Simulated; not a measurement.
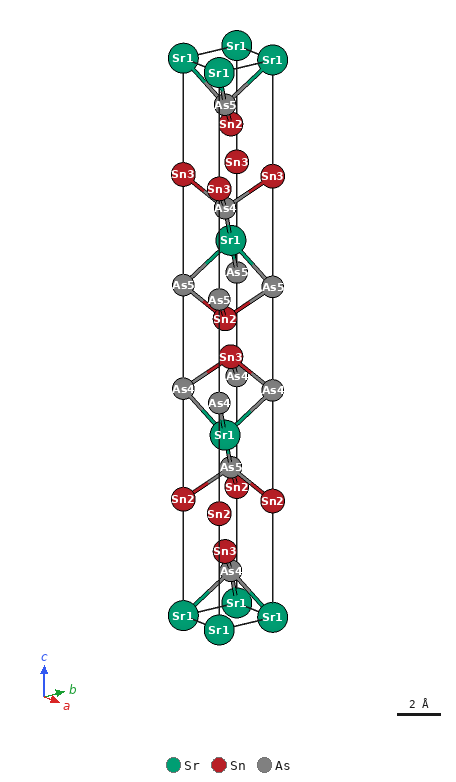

*The structure (ball-and-stick view of the cell 3 times as large as that of the calculation, set on its symmetry axes, seen slightly off an axis; atoms are numbered from 1 in the order of the input). An atom can appear more than once, as a periodic image.*

Near neighbours in the periodic cell (some may lie outside the picture): Sr has 6 As at 3.13 Å; Sn has 3 As at 2.79 Å; As has 3 Sn at 2.79 Å and 3 Sr at 3.13 Å.

# Single-point calculation, with input and output: SrSn2As2

SrSn2As2 (5 atoms in the cell), computed with DFT, PBE with spin-orbit coupling, plane waves, PAW.

The structure derives from an entry of the Crystallography Open Database. The geometry comes from this level: r2scan-rvv10. Figures and captions count atoms from 1; the log counts them from 0 in places.

**What the program printed**
```
basis.fft_grid_basis auto: the FFT boxes are laid along the combinations [[1, 0, -1], [0, 1, -1], [0, 0, 1]] of the cell's own vectors, 4.226, 4.226 and 9.202 Å long. The dense box has 30×30×64 points. Along the cell's own vectors, as sized, it would have 64×64×64, 4.55 times as many. Of the 12 symmetry operations that the crystal satisfies within crystal.symmetry.tolerance (time reversal apart; of a slab, those that keep its plane) the dense box along the cell's own vectors carries 12, and the one as laid loses 8 of those. basis.fft_grid_basis: typed keeps the cell's own vectors: state it where this run's energies or levels are differenced outside the engine with another run's, or held beside a run that keeps those vectors.
scf.n_extra_bands = 10 over 68 filled bands (N_el = 68.0): the run solves 78 bands
Engine: dft, x86_64-unknown-linux-gnu
Pseudopotentials: kind: paw_fr
Pseudopotential: Sr, paw_fr, valence charge 10, recommended cutoff 420 eV (normal), Sr.paw#standard-fr
Pseudopotential: Sn, paw_fr, valence charge 14, recommended cutoff 420 eV (normal), Sn.paw#standard-fr
Pseudopotential: As, paw_fr, valence charge 15, recommended cutoff 420 eV (normal), As.paw#standard-fr
Functional definition: PBE
  parameter kappa = 0.804
  parameter beta = 0.06672455060314922
  exchange = pbe_x(kappa = kappa, mu = beta*pi^2/3)
  correlation = pbe_c(beta = beta)
non-collinear run that drives no moment, with spin-orbit: no starting moment large enough to seed its density (crystal.atoms[].spin), no starting occupations that ask for one, no magnetisation constraint and no magnetic field, so the semilocal B_xc is pinned to zero
Crystal: 5 atoms, lattice volume = 137.244 Å³
Basis set: ecut = 420 eV, 2651 PW (Γ), FFT grids on a1−a3, a2−a3, a3, exchange–correlation on 60×60×128 points (8 copies of the dense FFT grid, shifted against one another)
Bands: 78, of which v1, the nominal top of the filled ones, is band 68 counted from 1 (67 counted from 0)
Symmetry: 12 space group operations + 12 with time reversal
Magnetic group: BNS 166.98 (UNI 1328), of the structure as read, at distance tolerance 5.2e-5 Å
k-points: 65 of 512
Projection manifold: j_resolved (fully-relativistic pseudo-atomic orbitals)
Non-local potential: Sr, projectors of the file, l = 0: 3, l = 1: 4, l = 2: 4
Non-local potential: Sn, projectors of the file, l = 0: 2, l = 1: 4, l = 2: 4, l = 3: 4
Non-local potential: As, projectors of the file, l = 0: 2, l = 1: 4, l = 2: 6, l = 3: 2
PAW form: soft (Blöchl's): semilocal exchange-correlation on the pseudo side does not see the compensation charge
PAW one-centre angular grid: Sr, 110 points (default); XC on 64 Gauss nodes
PAW one-centre angular grid: Sn, 590 points (default); XC on 64 Gauss nodes
PAW one-centre angular grid: As, 590 points (default); XC on 64 Gauss nodes
Initial density: superposition of atomic densities (chi_scale 0.1, normalization cell, long waves kept (reshape's long-wave potential 0.29 eV rms))
Initial wavefunctions: pseudopotential atomic-orbital guess
Functional: x = pbe(κ = 0.804, μ = 0.2195149727645171), c = pbe(β = 0.06672455060314922)
SCF iter   1: F=—  HF=-25316.859015 eV  |F-HF|=—  |Δ(HF+E_count)|=         —  Δρ=4.53e-2  dr2=2.93e1  dr2_m=0.00e0 (ungated)  ethr=3.10e-3  |M|=0.00e0 ∫|m|=0.00e0 μB  |m|>n=0.0e0 m-floor=0.0e0 τ_xc=0.0e0  β_m=0.30  ⟨swp⟩=9.5  Hψ=13406  notcnv=0
preconditioner: auto → Kerker (q_TF=auto, 2.427 Å⁻¹)  [metal: Δε(μ)=0.021 eV  Ē_g=14.549 eV  σ=0.020 eV  W_gap=0.25  n_scr=36 (ndim 8)  ℏωp=21.0 eV  f_vac=0.000  D(μ)=1.37/eV (n_scr^D=2)]
spin=Noncollinear: Kerker preconditioning applied to the charge; magnetization (m_x, m_y, m_z) channels mix plain (no charge-response kernel on spin).
SCF iter   2: F=—  HF=-25315.358830 eV  |F-HF|=—  |Δ(HF+E_count)|=    1.50e0  Δρ=3.52e-2  dr2=1.88e1  dr2_m=0.00e0 (ungated)  ethr=3.10e-3  |M|=0.00e0 ∫|m|=0.00e0 μB  |m|>n=0.0e0 m-floor=0.0e0 τ_xc=0.0e0  β_m=0.65  ⟨swp⟩=3.0  Hψ=3383  notcnv=0  defer=208
SCF iter   3: F=—  HF=-25312.842486 eV  |F-HF|=—  |Δ(HF+E_count)|=    2.52e0  Δρ=7.18e-3  dr2=3.45e-1  dr2_m=0.00e0 (ungated)  ethr=3.10e-3  |M|=0.00e0 ∫|m|=0.00e0 μB  |m|>n=0.0e0 m-floor=0.0e0 τ_xc=0.0e0  β_m=0.69  ⟨swp⟩=4.8  Hψ=7574  notcnv=0  defer=198
SCF iter   4: F=—  HF=-25312.809982 eV  |F-HF|=—  |Δ(HF+E_count)|=   3.25e-2  Δρ=4.21e-3  dr2=3.96e-2  dr2_m=0.00e0 (ungated)  ethr=5.08e-4  |M|=0.00e0 ∫|m|=0.00e0 μB  |m|>n=0.0e0 m-floor=0.0e0 τ_xc=0.0e0  β_m=0.76  ⟨swp⟩=3.9  Hψ=4979  notcnv=0  defer=174
SCF iter   5: F=—  HF=-25312.809153 eV  |F-HF|=—  |Δ(HF+E_count)|=   8.29e-4  Δρ=1.65e-3  dr2=7.42e-3  dr2_m=0.00e0 (ungated)  ethr=5.82e-5  |M|=0.00e0 ∫|m|=0.00e0 μB  |m|>n=0.0e0 m-floor=0.0e0 τ_xc=0.0e0  β_m=0.76  ⟨swp⟩=2.2  Hψ=4915  notcnv=0  defer=174
SCF iter   6: F=—  HF=-25312.809428 eV  |F-HF|=—  |Δ(HF+E_count)|=   2.75e-4  Δρ=7.02e-4  dr2=1.45e-3  dr2_m=0.00e0 (ungated)  ethr=1.09e-5  |M|=0.00e0 ∫|m|=0.00e0 μB  |m|>n=0.0e0 m-floor=0.0e0 τ_xc=0.0e0  β_m=0.88  ⟨swp⟩=2.0  Hψ=4896  notcnv=0  defer=174
SCF iter   7: F=—  HF=-25312.809849 eV  |F-HF|=—  |Δ(HF+E_count)|=   4.21e-4  Δρ=1.78e-4  dr2=7.63e-5  dr2_m=0.00e0 (ungated)  ethr=2.13e-6  |M|=0.00e0 ∫|m|=0.00e0 μB  |m|>n=0.0e0 m-floor=0.0e0 τ_xc=0.0e0  β_m=0.94  ⟨swp⟩=2.0  Hψ=3064  notcnv=0  defer=174
SCF iter   8: F=—  HF=-25312.809859 eV  |F-HF|=—  |Δ(HF+E_count)|=   9.90e-6  Δρ=7.23e-5  dr2=1.15e-5  dr2_m=0.00e0 (ungated)  ethr=1.12e-7  |M|=0.00e0 ∫|m|=0.00e0 μB  |m|>n=0.0e0 m-floor=0.0e0 τ_xc=0.0e0  β_m=0.97  ⟨swp⟩=2.0  Hψ=4007  notcnv=0  defer=174
SCF iter   9: F=—  HF=-25312.809863 eV  |F-HF|=—  |Δ(HF+E_count)|=   4.17e-6  Δρ=2.92e-5  dr2=1.98e-6  dr2_m=0.00e0 (ungated)  ethr=1.69e-8  |M|=0.00e0 ∫|m|=0.00e0 μB  |m|>n=0.0e0 m-floor=0.0e0 τ_xc=0.0e0  β_m=0.98  ⟨swp⟩=2.0  Hψ=3944  notcnv=0  defer=174
SCF iter  10: F=—  HF=-25312.809863 eV  |F-HF|=—  |Δ(HF+E_count)|=   2.24e-7  Δρ=1.11e-5  dr2=2.95e-7  dr2_m=0.00e0 (ungated)  ethr=2.91e-9  |M|=0.00e0 ∫|m|=0.00e0 μB  |m|>n=0.0e0 m-floor=0.0e0 τ_xc=0.0e0  β_m=0.99  ⟨swp⟩=2.0  Hψ=3949  notcnv=0  defer=174
SCF iter  11: F=-25312.809863 eV  HF=-25312.809863 eV  |F-HF|=5.17e-9  |Δ(HF+E_count)|=   9.97e-9  Δρ=3.03e-6  dr2=2.09e-8  dr2_m=0.00e0 (ungated)  ethr=1.47e-10  |M|=0.00e0 ∫|m|=0.00e0 μB  |m|>n=0.0e0 m-floor=0.0e0 τ_xc=0.0e0  ⟨swp⟩=14.5  Hψ=12190  notcnv=0
SCF 1 converged in 11 iterations: F = -25312.809863 eV  dr2 = 2.09e-8
  greatest PAW one-centre occupation: 0.999 electrons in one spin orbital (limit 2), on the As atom at site 4 (counted from 0), in its partial waves of l = 2
```

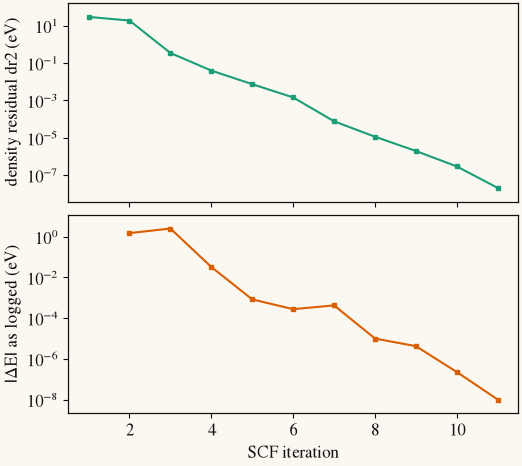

*Convergence of the self-consistent field: density residual dr2 and size of the energy change against the SCF iteration.*

The residual falls at every step.

```
NSCF: frozen V_eff on 10 k-points
SCF converged after 11 iterations
Magnetization: |M| = 0.0000 μB,  M = (+0.0000, +0.0000, +0.0000) μB
Absolute magnetization: 0.0000 μB (∫|m|)
  site 0: m = (+0.0000, +0.0000, +0.0000) μB, |m| = 0.0000 μB  (R = 1.29 Å)
  site 1: m = (+0.0000, +0.0000, +0.0000) μB, |m| = 0.0000 μB  (R = 1.15 Å)
  site 2: m = (+0.0000, +0.0000, +0.0000) μB, |m| = 0.0000 μB  (R = 1.15 Å)
  site 3: m = (+0.0000, +0.0000, +0.0000) μB, |m| = 0.0000 μB  (R = 1.15 Å)
  site 4: m = (+0.0000, +0.0000, +0.0000) μB, |m| = 0.0000 μB  (R = 1.15 Å)
Free energy (F): -25312.809863 eV
Harris-Foulkes:  -25312.809863 eV  (|F-HF|=5.17e-9)
Internal energy: -25312.809754 eV  (E = F + TS)
E sigma→0 (E₀):  -25312.809809 eV
Entropy (-TS):   -0.000109 eV (-0.022 meV/atom)
Fermi energy:    9.912095 eV
--- Per-component energies (eV) ---
  E_band       = -761.146779
  E_kinetic    = 826.179215
  E_local      = -6344.612310  (includes V_loc(G=0)·N_el)
  E_nonlocal   = -1203.524869
  E_hartree    = 3380.142893
  E_xc         = -1099.154315
  E_vxc        = -514.923660  (∫ρ·V_xc dr)
  E_paw        = -14641.494815  (= ΣΔE_a)
  E_vpaw       = -284.554589  (= ΣTr[D̂ρ^β])
  E_aug_tail   = 0.000013  (compensation charges beyond the density's cutoff)
  E_ewald      = -6230.345566
  E_smearing   = -0.000109  (= −TS)
  E_closure    = -0.000000  (closes the sum)
  Σ components = -25312.809863   (vs F -25312.809863, Δ=0.00e0)
--- Forces (eV/Å), atoms counted from 1 ---
  atom   1  Sr    -0.00000000     0.00000000    -0.00000000
  atom   2  Sn     0.00000000     0.00000000    -0.05192127
  atom   3  Sn     0.00000000    -0.00000000     0.05192127
  atom   4  As     0.00000000     0.00000000    -0.11204490
  atom   5  As     0.00000000    -0.00000000     0.11204490
  max |Σ_I F_I| component: 1.39e-17 eV/Å
--- Stress (GPa, compression-positive) ---
        2.058629       0.000000       0.000000
        0.000000       2.058629       0.000000
        0.000000       0.000000       1.919008
  P = ⅓ Tr σ = 2.0121 GPa (20.121 kbar)
--- Band table (eV; the first three rows and the last of 65) ---
  k-point 0: bands = ["-26.1287", "-26.1287", "-26.1287", "-26.1287", "-26.1019", "-26.1019", "-26.1018", "-26.1018", "-25.9199", "-25.9199", "-25.4071", "-25.4071", "-25.4070", "-25.4070", "-25.3854", "-25.3854", "-25.3854", "-25.3854", "-25.3712", "-25.3712", "-25.3712", "-25.3712", "-12.5988", "-12.5988", "-12.5839", "-12.5839", "-12.5815", "-12.5815", "-12.5562", "-12.5562", "-11.5757", "-11.5757", "-11.5683", "-11.5683", "-11.5673", "-11.5673", "-11.5205", "-11.5205", "-11.5089", "-11.5089", "-11.5051", "-11.5051", "-8.7434", "-8.7434", "-7.6678", "-7.6678", "-7.5291", "-7.5291", "-2.5136", "-2.5136", "-1.8532", "-1.8532", "1.9834", "1.9834", "5.2000", "5.2000", "7.3412", "7.3412", "7.9178", "7.9178", "8.1156", "8.1156", "8.3067", "8.3067", "8.5560", "8.5560", "9.8656", "9.8656", "10.0392", "10.0392", "10.7605", "10.7605", "11.0370", "11.0370", "12.3914", "12.3914", "12.6170", "12.6170"]
  k-point 1: bands = ["-26.1289", "-26.1289", "-26.1287", "-26.1287", "-26.1021", "-26.1021", "-26.1018", "-26.1018", "-25.9178", "-25.9178", "-25.4070", "-25.4070", "-25.4069", "-25.4069", "-25.3855", "-25.3855", "-25.3853", "-25.3853", "-25.3712", "-25.3712", "-25.3710", "-25.3710", "-12.5980", "-12.5980", "-12.5864", "-12.5864", "-12.5783", "-12.5783", "-12.5567", "-12.5567", "-11.5757", "-11.5757", "-11.5688", "-11.5688", "-11.5636", "-11.5636", "-11.5218", "-11.5218", "-11.5116", "-11.5116", "-11.5036", "-11.5036", "-8.7504", "-8.7504", "-7.6699", "-7.6699", "-7.5518", "-7.5518", "-2.3626", "-2.3626", "-1.7615", "-1.7615", "2.0749", "2.0749", "4.8165", "4.8165", "6.9272", "6.9272", "7.6674", "7.6674", "7.8760", "7.8760", "7.9779", "7.9779", "8.0723", "8.0723", "9.5143", "9.5143", "10.6950", "10.6950", "11.2844", "11.2844", "11.4722", "11.4722", "11.8411", "11.8411", "12.4126", "12.4126"]
  k-point 2: bands = ["-26.1293", "-26.1293", "-26.1286", "-26.1286", "-26.1027", "-26.1027", "-26.1018", "-26.1018", "-25.9128", "-25.9128", "-25.4068", "-25.4068", "-25.4065", "-25.4065", "-25.3855", "-25.3855", "-25.3849", "-25.3849", "-25.3711", "-25.3711", "-25.3708", "-25.3708", "-12.5961", "-12.5961", "-12.5884", "-12.5884", "-12.5742", "-12.5742", "-12.5581", "-12.5581", "-11.5744", "-11.5744", "-11.5684", "-11.5684", "-11.5572", "-11.5572", "-11.5269", "-11.5269", "-11.5146", "-11.5146", "-11.5019", "-11.5019", "-8.7692", "-8.7692", "-7.6832", "-7.6832", "-7.5935", "-7.5935", "-1.9397", "-1.9397", "-1.5115", "-1.5115", "2.2150", "2.2150", "3.9245", "3.9245", "5.7403", "5.7403", "7.2999", "7.2999", "7.4025", "7.4025", "7.7169", "7.7169", "8.2147", "8.2147", "8.4892", "8.4892", "10.6205", "10.6205", "11.2062", "11.2062", "11.3955", "11.3955", "11.7317", "11.7317", "12.6606", "12.6606"]
  k-point 64: bands = ["-26.1287", "-26.1287", "-26.1287", "-26.1287", "-26.1019", "-26.1019", "-26.1018", "-26.1018", "-25.9199", "-25.9199", "-25.4071", "-25.4071", "-25.4070", "-25.4070", "-25.3855", "-25.3855", "-25.3854", "-25.3854", "-25.3712", "-25.3712", "-25.3712", "-25.3712", "-12.5988", "-12.5988", "-12.5839", "-12.5839", "-12.5815", "-12.5815", "-12.5561", "-12.5561", "-11.5758", "-11.5758", "-11.5683", "-11.5683", "-11.5673", "-11.5673", "-11.5205", "-11.5205", "-11.5089", "-11.5089", "-11.5051", "-11.5051", "-8.7436", "-8.7436", "-7.6682", "-7.6682", "-7.5291", "-7.5291", "-2.2640", "-2.2640", "-2.1689", "-2.1689", "2.3070", "2.3070", "4.5169", "4.5169", "7.8887", "7.8887", "8.0937", "8.0937", "8.2610", "8.2610", "8.4580", "8.4580", "8.5720", "8.5720", "9.2628", "9.2628", "9.9914", "9.9914", "11.1738", "11.1738", "11.4828", "11.4828", "11.6500", "11.6500", "11.8978", "11.8978"]
```

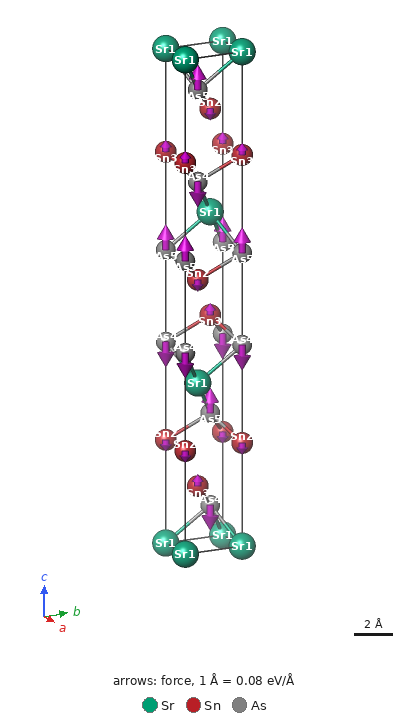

*Forces on the atoms as pink arrows (ball-and-stick view of the cell 3 times as large as that of the calculation, set on its symmetry axes, seen slightly off an axis; atoms are numbered from 1 in the order of the input).*

The largest act on As4, As5 (0.11 eV/Å); Sn2, Sn3 (0.05 eV/Å). The geometry is not a stationary point of this energy.

The run was set up as follows.

**Input file**
```yaml
crystal:
  lattice:
    - [2.113081996, 1.2199884592, 8.8729957044]
    - [-2.113081996, 1.2199884592, 8.8729957044]
    - [0.0, -2.4399769185, 8.8729957044]
  atoms:
    - { symbol: Sr, position: [0.0, 0.0, 0.0] }
    - { symbol: Sn, position: [0.2086884806, 0.2086884806, 0.2086884806] }
    - { symbol: Sn, position: [0.7913115194, 0.7913115194, 0.7913115194] }
    - { symbol: As, position: [0.4071247264, 0.4071247264, 0.4071247264] }
    - { symbol: As, position: [0.5928752736, 0.5928752736, 0.5928752736] }
kpoints:
  mp_grid: { grid: [8, 8, 8] }
  band_path:
    path:
      - [0.0, 0.0, 0.0]
      - [0.5, 0.5, 0.5]
      - [0.8207301677, 0.1792698323, 0.5]
      - [0.5, -0.1792698323, 0.1792698323]
      - [0.5, 0.0, 0.0]
      - [0.3396349161, -0.3396349161, 0.0]
      - [0.6603650839, 0.0, 0.3396349161]
      - [0.5, 0.0, 0.5]
      - [-0.026367, -0.011393, 0.00944]
      - [0.138021, 0.138021, -0.442708]
    npoints: 1
hamiltonian:
  xc: pbe
scf:
  occupations: { method: fermi_dirac, width: 0.02 }
  n_extra_bands: 10
magnetization:
  noncollinear: true
  spin_orbit: true
output:
  forces: true
  stress: true
  eigenvalues: true
```

**Key numbers**

- outcome: converged
- space group (tolerance 0.01 Å): R-3m (166)
- electrons treated: 68
- free energy: −25312.8099 eV
- Fermi energy: 9.912 eV
- band gap: 0.04 eV
- net moment of the cell: 0.00 μB
- integrated absolute moment: 0.00 μB
- pressure: 2.01 GPa
- largest force (length of the vector): 0.112 eV/Å
- hardware: 1 × NVIDIA H100 80GB HBM3, 2 threads of AMD EPYC (Zen 3), 144 GiB of memory available, shared host
- wall time: 13 s (CPU time 23 s)
- peak memory: 1.4 GiB
